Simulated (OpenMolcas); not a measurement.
**Multiconfigurational calculation for Ni³⁺**

- system: Ni³⁺, among 5 point charges of −2.6 e at 1.73 Å, trigonal bipyramid (D3h), axial distortion 0.92, whose field is part of the energies.
- method: state-averaged CASSCF, active space 7 electrons in the shell 3d, basis ANO-RCC-VTZP, DKH2 scalar Hamiltonian, spin-orbit coupling by RASSI with atomic mean-field integrals (OpenMolcas)

The input:
```
&GATEWAY
Coord
1

Ni 0.0 0.0 0.0
Basis=ANO-RCC-VTZP
Group=NoSym
NoMove
AngMom=0.0 0.0 0.0
AMFI
XField
5 Angstrom 0
1.730000 0.000000 0.000000 -2.600000
-0.865000 1.498224 0.000000 -2.600000
-0.865000 -1.498224 0.000000 -2.600000
0.000000 0.000000 1.591600 -2.600000
0.000000 0.000000 -1.591600 -2.600000
&SEWARD
&RASSCF
FileOrb=start.orb
Symmetry=1
Spin=4
nActEl=7 0 0
Inactive=9
Ras2=5
CIRoot=10 10 1
SDav=10
CIMx=300
Iter=120 100
PrWF=0.3
OrbListing=Nothing
MaxOrb=0
SupSym
1
15 10 11 12 13 14 27 28 29 30 31 32 33 34 35 36
>>> COPY $Project.JobIph JOB001
&RASSCF
FileOrb=start.orb
Symmetry=1
Spin=2
nActEl=7 0 0
Inactive=9
Ras2=5
CIRoot=40 40 1
SDav=40
CIMx=300
Iter=120 100
PrWF=0.3
OrbListing=Nothing
MaxOrb=0
SupSym
1
15 10 11 12 13 14 27 28 29 30 31 32 33 34 35 36
>>> COPY $Project.JobIph JOB002
&RASSI
NrOfJobIphs=2 10 40
1 2 3 4 5 6 7 8 9 10
1 2 3 4 5 6 7 8 9 10 11 12 13 14 15 16 17 18 19 20 21 22 23 24 25 26 27
28 29 30 31 32 33 34 35 36 37 38 39 40
IphNames
JOB001
JOB002
EJob
SpinOrbit
DIPRint=1.0
SOCoupling=1000.0
Subsets=2
Property=9
'ANGMOM' 1 'ANGMOM' 2 'ANGMOM' 3 'MLTPL  1' 1 'MLTPL  1' 2 'MLTPL  1' 3
'AMFI' 1 'AMFI' 2 'AMFI' 3
SOProperty=3
'ANGMOM' 1 'ANGMOM' 2 'ANGMOM' 3
```

The file start.orb holds starting orbitals from an earlier step. A driver script formed the levels outside the program, from RASSI's spin-orbit matrix and the active-space energies, averaged over the components of each term or state.

Launched with:
```bash
OMP_NUM_THREADS=1 MOLCAS_MEM=1689 MOLCAS_PROJECT=a pymolcas a.inp > a.log  # once for each step of the input, in one work folder
```

Log (extracts):
```
--- SEWARD ---
Basis set label: NI.ANO-RCC...6S5P3D2F1G.

      Electronic valence basis set:
      ------------------
      Associated Effective Charge  28.000000 au
      Associated Actual Charge     28.000000 au
      Nuclear Model: Point charge

      Shell  nPrim  nBasis  Cartesian Spherical Contaminant
         s      21       6        X
         p      15       5        X
         d      10       3                 X
         f       6       2                 X
         g       4       1                 X
                  Relativistic Douglas-Kroll-Hess integrals:
                    - DKH order of Hamiltonian: 2
                    - DKH order of Properties : 0
                  Atomic mean-field integrals
--- RASSCF ---
Wave function specifications:
      -----------------------------

      Number of closed shell electrons          18
      Number of electrons in active shells       7
      Max number of holes in RAS1 space          0
      Max nr of electrons in RAS3 space          0
      Number of inactive orbitals                9
      Number of active orbitals                  5
      Number of secondary orbitals              45
      Spin quantum number                      1.5
      State symmetry                             1
Orbital specifications:
      -----------------------

      Symmetry species                           1
                                                 a
      Frozen orbitals                            0
      Inactive orbitals                          9
      Active orbitals                            5
      RAS1 orbitals                              0
      RAS2 orbitals                              5
      RAS3 orbitals                              0
      Secondary orbitals                        45
      Deleted orbitals                           0
      Number of basis functions                 59
      Number of CSFs                            10
      Number of root(s) required                10
      Iter CI   SX   CI       RASSCF       Energy    max ROT     max BLB   max BLB  Level Ln srch  Step   QN
          iter iter root      energy       change     param      element    value   shift minimum  type update
 Nr of preliminary CI iterations:   1
      Total energies have been shifted. Add                -1000.00 au
        1   1   11    0  -528.91410939    0.00E+00   1.90E-01*  12  29 1  7.30E-01*  0.00   0.00    SX    NO
        2   1   13    0  -529.24056260   -3.26E-01*  6.33E-02    8  22 1  4.12E-01*  0.00   0.00    SX    NO
        3   1   11    0  -529.29376189   -5.32E-02*  6.08E-02    9  23 1 -2.32E-01*  0.00   0.00    SX    NO
        4   1   12    0  -529.31517934   -2.14E-02*  4.45E-02    8  22 1  1.76E-01*  0.00   0.00    SX    NO
        5   1   11    0  -529.32427567   -9.10E-03* -1.77E-02    8  22 1 -1.29E-01*  0.00   0.57    LS   YES
        6   1   10    0  -529.33698711   -1.27E-02* -2.91E-03   13  30 1  8.70E-03*  0.00   1.08    QN   YES
        7   1    8    0  -529.33708665   -9.95E-05*  9.05E-05    8  22 1  5.63E-04*  0.00   0.97    QN   YES
        8   1    6    0  -529.33708689   -2.44E-07* -7.23E-06    8  22 1  7.04E-05   0.00   1.05    QN   YES
        9   1    5    0  -529.33708690   -2.64E-09  -1.69E-06    6  17 1 -4.88E-06   0.00   1.10    QN   YES
      Convergence after  9 iterations
       10   1    5    0  -529.33708690   -3.02E-11  -1.69E-06    7  21 1 -2.07E-07   0.00   1.10    QN   YES
      Natural orbitals and occupation numbers for root  1
      sym 1:   1.500000   1.500000   1.000000   1.500000   1.500000
      Natural orbitals and occupation numbers for root  2
      sym 1:   1.500000   1.500000   1.000000   1.500000   1.500000
      Natural orbitals and occupation numbers for root  3
      sym 1:   1.645564   1.645564   1.000000   1.354436   1.354436
::    RASSCF root number  1 Total energy:  -1529.38695943
::    RASSCF root number  2 Total energy:  -1529.38695943
::    RASSCF root number  3 Total energy:  -1529.37896137
::    RASSCF root number  4 Total energy:  -1529.37053808
::    RASSCF root number  5 Total energy:  -1529.37053808
::    RASSCF root number  6 Total energy:  -1529.34411783
::    RASSCF root number  7 Total energy:  -1529.34411782
::    RASSCF root number  8 Total energy:  -1529.29816397
::    RASSCF root number  9 Total energy:  -1529.24525648
::    RASSCF root number 10 Total energy:  -1529.24525648
--- RASSCF ---
Wave function specifications:
      -----------------------------

      Number of closed shell electrons          18
      Number of electrons in active shells       7
      Max number of holes in RAS1 space          0
      Max nr of electrons in RAS3 space          0
      Number of inactive orbitals                9
      Number of active orbitals                  5
      Number of secondary orbitals              45
      Spin quantum number                      0.5
      State symmetry                             1
Orbital specifications:
      -----------------------

      Symmetry species                           1
                                                 a
      Frozen orbitals                            0
      Inactive orbitals                          9
      Active orbitals                            5
      RAS1 orbitals                              0
      RAS2 orbitals                              5
      RAS3 orbitals                              0
      Secondary orbitals                        45
      Deleted orbitals                           0
      Number of basis functions                 59
      Number of CSFs                            40
      Number of root(s) required                40
      Iter CI   SX   CI       RASSCF       Energy    max ROT     max BLB   max BLB  Level Ln srch  Step   QN
          iter iter root      energy       change     param      element    value   shift minimum  type update
 Nr of preliminary CI iterations:   1
      Total energies have been shifted. Add                -1000.00 au
        1   1    8    0  -529.19528762    0.00E+00  -6.73E-03   14  31 1 -1.55E-02*  0.00   0.00    SX    NO
        2   1   11    0  -529.19557288   -2.85E-04* -2.90E-03    7  22 1 -1.39E-02*  0.00   0.00    SX    NO
        3   1   10    0  -529.19561909   -4.62E-05* -2.34E-03    7  22 1  8.94E-03*  0.00   0.00    SX    NO
        4   1   10    0  -529.19564502   -2.59E-05* -1.80E-03    8  21 1 -7.28E-03*  0.00   0.00    SX    NO
        5   1   10    0  -529.19566082   -1.58E-05* -7.86E-04    8  21 1  5.61E-03*  0.00   0.56    LS   YES
        6   1    5    0  -529.19568500   -2.42E-05* -3.82E-06   14  36 1  2.35E-05   0.00   1.00    QN   YES
        7   1    4    0  -529.19568500   -9.96E-10  -5.71E-07    6  17 1  5.29E-06   0.00   1.11    QN   YES
      Convergence after  7 iterations
        8   1    4    0  -529.19568500   -1.46E-11  -5.71E-07    8  21 1 -4.33E-07   0.00   1.11    QN   YES
      Natural orbitals and occupation numbers for root  1
      sym 1:   1.905385   1.921974   0.207719   1.921974   1.042949
      Natural orbitals and occupation numbers for root  2
      sym 1:   1.921974   1.921974   1.042949   0.207719   1.905385
      Natural orbitals and occupation numbers for root  3
      sym 1:   1.610266   1.669788   0.792763   1.314045   1.613137
::    RASSCF root number  1 Total energy:  -1529.30070528
::    RASSCF root number  2 Total energy:  -1529.30070527
::    RASSCF root number  3 Total energy:  -1529.28481024
::    RASSCF root number  4 Total energy:  -1529.28481024
::    RASSCF root number  5 Total energy:  -1529.27638060
::    RASSCF root number  6 Total energy:  -1529.27638060
::    RASSCF root number  7 Total energy:  -1529.27513433
::    RASSCF root number  8 Total energy:  -1529.26530785
::    RASSCF root number  9 Total energy:  -1529.26530785
::    RASSCF root number 10 Total energy:  -1529.26062787
::    RASSCF root number 11 Total energy:  -1529.26062787
::    RASSCF root number 12 Total energy:  -1529.25943400
::    RASSCF root number 13 Total energy:  -1529.24525374
::    RASSCF root number 14 Total energy:  -1529.24525374
::    RASSCF root number 15 Total energy:  -1529.24392130
::    RASSCF root number 16 Total energy:  -1529.24392130
::    RASSCF root number 17 Total energy:  -1529.23144937
::    RASSCF root number 18 Total energy:  -1529.23144936
::    RASSCF root number 19 Total energy:  -1529.22465074
::    RASSCF root number 20 Total energy:  -1529.22465074
::    RASSCF root number 21 Total energy:  -1529.22428239
::    RASSCF root number 22 Total energy:  -1529.22428239
::    RASSCF root number 23 Total energy:  -1529.22260627
::    RASSCF root number 24 Total energy:  -1529.21662066
::    RASSCF root number 25 Total energy:  -1529.21662066
::    RASSCF root number 26 Total energy:  -1529.21481513
::    RASSCF root number 27 Total energy:  -1529.19575019
::    RASSCF root number 28 Total energy:  -1529.19575019
::    RASSCF root number 29 Total energy:  -1529.14446701
::    RASSCF root number 30 Total energy:  -1529.13606294
--- RASSI ---
SPIN-FREE ENERGIES:
  (Shifted by EMIN (a.u.) =      -1529.3869594286)

 SF State       Relative EMIN(au)   Rel lowest level(eV)    D:o, cm**(-1)      L_eff

     1             0.0000000000        0.0000000000              0.0000         3.0
     2             0.0000000000        0.0000000000              0.0000         3.0
     3             0.0079980580        0.2176382442           1755.3708         3.0
     4             0.0164213442        0.4468475398           3604.0685         2.9
     5             0.0164213447        0.4468475543           3604.0686         2.9
     6             0.0428416027        1.1657793977           9402.6450         3.0
     7             0.0428416044        1.1657794455           9402.6453         3.0
    11             0.0862541536        2.3470950879          18930.5986         4.0
    12             0.0862541550        2.3470951269          18930.5989         4.0
     8             0.0887954554        2.4162474350          19488.3499         1.1
    13             0.1021491890        2.7796210354          22419.1556         4.3
    14             0.1021491890        2.7796210354          22419.1556         4.3
    15             0.1105788252        3.0090031245          24269.2469         4.1
    16             0.1105788252        3.0090031245          24269.2469         4.1
    17             0.1118250993        3.0429159686          24542.7724         3.9
    18             0.1216515787        3.3103080965          26699.4354         2.9
    19             0.1216515787        3.3103080965          26699.4354         2.9
    20             0.1263315634        3.4376569654          27726.5733         4.1
    21             0.1263315634        3.4376569654          27726.5733         4.1
    22             0.1275254332        3.4701438192          27988.5974         4.7
     9             0.1417029496        3.8559336947          31100.2026         1.2
    10             0.1417029507        3.8559337239          31100.2029         1.2
    23             0.1417056921        3.8560083198          31100.8045         4.3
    24             0.1417056921        3.8560083198          31100.8045         4.3
    25             0.1430381331        3.8922658872          31393.2415         4.8
    26             0.1430381331        3.8922658872          31393.2415         4.8
    27             0.1555100634        4.2316444009          34130.5138         3.7
    28             0.1555100634        4.2316444009          34130.5138         3.7
    29             0.1623086931        4.4166445383          35622.6406         4.9
    30             0.1623086931        4.4166445383          35622.6406         4.9
    31             0.1626770377        4.4266677063          35703.4829         3.0
    32             0.1626770387        4.4266677325          35703.4831         3.0
    33             0.1643531612        4.4722773494          36071.3495         1.8
    34             0.1703387728        4.6351541393          37385.0394         2.2
    35             0.1703387728        4.6351541393          37385.0394         2.2
    36             0.1721442994        4.6842850204          37781.3066         2.1
    37             0.1912092409        5.2030685071          41965.5777         5.0
    38             0.1912092409        5.2030685071          41965.5777         5.0
    39             0.2424924157        6.5985547853          53220.9335         3.1
    40             0.2508964912        6.8272413290          55065.4149         2.9
Eigenvalues of complex Hamiltonian:
   -----------------------------------
  (Shifted by EMIN (a.u.) =      -1529.3869594286)

 SO State       Relative EMIN(au)   Rel lowest level(eV)    D:o, cm**(-1)     J-value

     1            -0.0051868974        0.0000000000              0.0000         1.7
     2            -0.0051868974        0.0000000000              0.0000         1.7
     3            -0.0019348866        0.0884917224            713.7339         2.2
     4            -0.0019348866        0.0884917224            713.7339         2.2
     5             0.0012946682        0.1763723850           1422.5392         2.2
     6             0.0012946682        0.1763723850           1422.5392         2.2
     7             0.0045075736        0.2637999947           2127.6904         1.8
     8             0.0045075736        0.2637999947           2127.6904         1.8
     9             0.0056004698        0.2935392166           2367.5534         4.2
    10             0.0056004698        0.2935392166           2367.5534         4.2
    11             0.0065909702        0.3204921052           2584.9432         3.7
    12             0.0065909702        0.3204921052           2584.9432         3.7
    13             0.0141873439        0.5271999635           4252.1545         3.1
    14             0.0141873439        0.5271999635           4252.1545         3.1
    15             0.0164399992        0.5884978373           4746.5552         2.9
    16             0.0164399992        0.5884978373           4746.5552         2.9
    17             0.0171442739        0.6076621283           4901.1256         3.2
    18             0.0171442739        0.6076621283           4901.1256         3.2
    19             0.0193478523        0.6676245504           5384.7551         2.2
    20             0.0193478523        0.6676245504           5384.7551         2.2
    21             0.0394013695        1.2133085549           9785.9935         2.5
    22             0.0394013695        1.2133085549           9785.9935         2.5
    23             0.0420238001        1.2846685267          10361.5504         2.6
    24             0.0420238001        1.2846685267          10361.5504         2.6
    25             0.0442682464        1.3457430217          10854.1495         2.6
    26             0.0442682464        1.3457430217          10854.1495         2.6
    27             0.0461846213        1.3978902384          11274.7451         2.5
    28             0.0461846213        1.3978902384          11274.7451         2.5
    29             0.0832561841        2.4066588528          19411.0127         3.6
    30             0.0832561841        2.4066588528          19411.0127         3.6
    31             0.0877922912        2.5300926159          20406.5732         2.1
    32             0.0877922912        2.5300926159          20406.5732         2.1
    33             0.0883517589        2.5453165055          20529.3621         2.0
    34             0.0883517589        2.5453165055          20529.3621         2.0
    35             0.0890640072        2.5646977714          20685.6826         3.4
    36             0.0890640072        2.5646977714          20685.6826         3.4
    37             0.0997683053        2.8559765607          23035.0044         4.1
    38             0.0997683053        2.8559765607          23035.0044         4.1
    39             0.1043580469        2.9808697927          24042.3363         4.3
    40             0.1043580469        2.9808697927          24042.3363         4.3
    41             0.1073495333        3.0622722839          24698.8917         3.1
Weights of the five most important spin-orbit-free states for each spin-orbit state.

 SO State  Total energy (au)           Spin-free states, spin, and weights
 -------------------------------------------------------------------------------------------------------
    1        -0.005187       1 1.5  0.4992    2 1.5  0.4992   21 0.5  0.0007   20 0.5  0.0007   29 0.5  0.0001
    2        -0.005187       1 1.5  0.4992    2 1.5  0.4992   21 0.5  0.0007   20 0.5  0.0007   29 0.5  0.0001
    3        -0.001935       2 1.5  0.4976    1 1.5  0.4976    6 1.5  0.0018    7 1.5  0.0018   20 0.5  0.0003
    4        -0.001935       2 1.5  0.4976    1 1.5  0.4976    6 1.5  0.0018    7 1.5  0.0018   20 0.5  0.0003
    5         0.001295       1 1.5  0.4964    2 1.5  0.4964    6 1.5  0.0025    7 1.5  0.0025   11 0.5  0.0003
    6         0.001295       1 1.5  0.4964    2 1.5  0.4964    6 1.5  0.0025    7 1.5  0.0025   11 0.5  0.0003
    7         0.004508       2 1.5  0.4947    1 1.5  0.4947    3 1.5  0.0020    6 1.5  0.0020    7 1.5  0.0020
    8         0.004508       2 1.5  0.4947    1 1.5  0.4947    3 1.5  0.0020    6 1.5  0.0020    7 1.5  0.0020
    9         0.005600       3 1.5  0.8381    4 1.5  0.0795    5 1.5  0.0795   17 0.5  0.0015    7 1.5  0.0003
   10         0.005600       3 1.5  0.8381    4 1.5  0.0795    5 1.5  0.0795   17 0.5  0.0015    7 1.5  0.0003
   11         0.006591       3 1.5  0.8718    5 1.5  0.0609    4 1.5  0.0609    1 1.5  0.0017    2 1.5  0.0017
   12         0.006591       3 1.5  0.8718    5 1.5  0.0609    4 1.5  0.0609    2 1.5  0.0017    1 1.5  0.0017
```

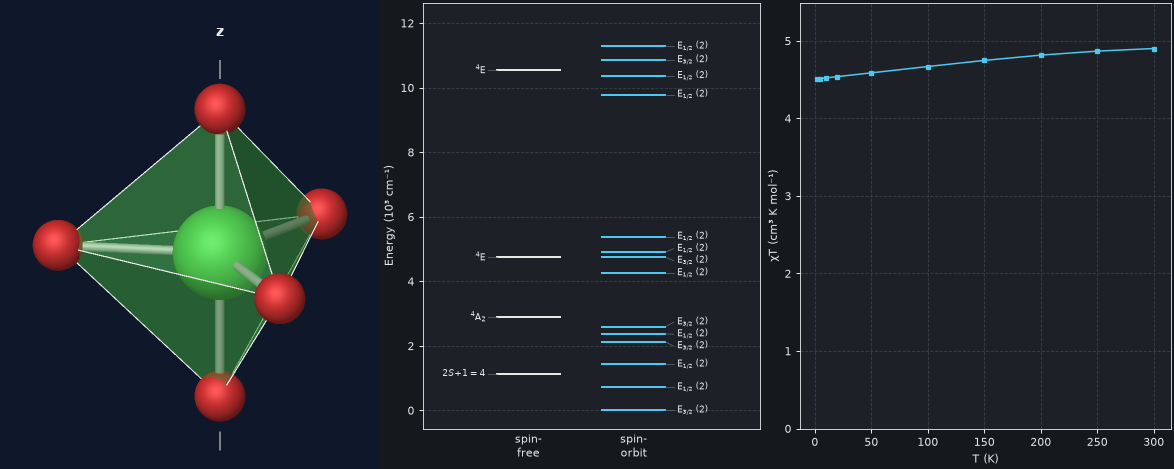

*Ni³⁺ (3d⁷) among 5 point charges of −2.6 e at 1.73 Å, arranged as: trigonal bipyramid (D3h), axial distortion 0.92, with its levels and susceptibility. Labels give the representation in O, Td, D4 or D3 as the site allows (double group for half-integer spin) where it could be assigned and, in brackets, the degeneracy; spin-free states, where drawn, share the zero of the spin-orbit levels. Powder susceptibility by Van Vleck's formula.*

The ground level is E₃/₂, a Kramers doublet, 100 % from states of spin multiplicity 4. Its principal g values are 0.00, 0.00 and 12.00, easy-axis. The next level lies at 714 cm⁻¹ (E₁/₂). χT is 4.51 cm³ K mol⁻¹ at 2 K and 4.90 at 300 K, an effective moment of 6.26 μB.

Summary:

| quantity | value |
| --- | --- |
| outcome | converged |
| energy of the lowest spin-free term | −1529.38696 hartree |
| energy of the lowest spin-orbit level | −1529.39215 hartree |
| largest spread among components of a term | 0.0 cm⁻¹ |
| hardware | 1 thread of Arm Neoverse V1, 24 GiB of memory available, shared host |
| wall time | 12 s |

Remarks:

Without dynamic correlation the splittings between terms come out too large, often by 20 to 50 %. Caveats: point charges lack covalency, field too small at true ligand charges; small active space favours high spin, ground spin may be wrong.
